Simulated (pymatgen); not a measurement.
# Diffraction lines of Co₃S₄

Co₃S₄ is cubic, space group Fd3̄m (No. 227). This is a computed pattern, not a measured one: kinematic X-ray intensities for Co Kα radiation (1.7903 Å) from 0° to 110°, with the atoms at rest and neutral spherical atoms. Lines under 0.5 % of the strongest are left out.

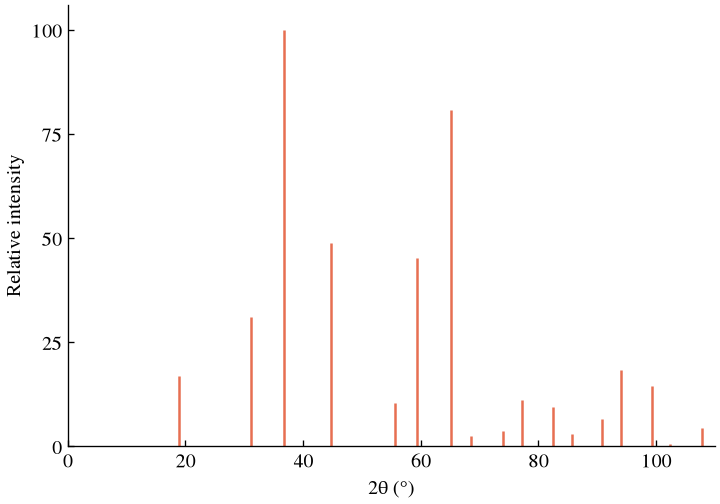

**Which spacing of lattice planes gives the strongest line?** d = λ / (2 sin θ) = 1.7903 / (2 × sin 18.410°) = 2.834 Å; the planes are (311).

**Where would the line at 31.25° stand with Cu Kα radiation (1.54184 Å)?** The spacing stays at 3.324 Å, so sin θ = 1.54184 / (2 × 3.324) = 0.2319 and 2θ = 26.8°.

**The line at 31.25° is (220). How long is the edge of the cubic cell?** a = d√8 = 3.324 × 2.828 = 9.40 Å.

Measured cost: 1.6 s on 1 thread of Arm Neoverse V2, shared host (pymatgen, X-ray powder pattern, Co3S4).
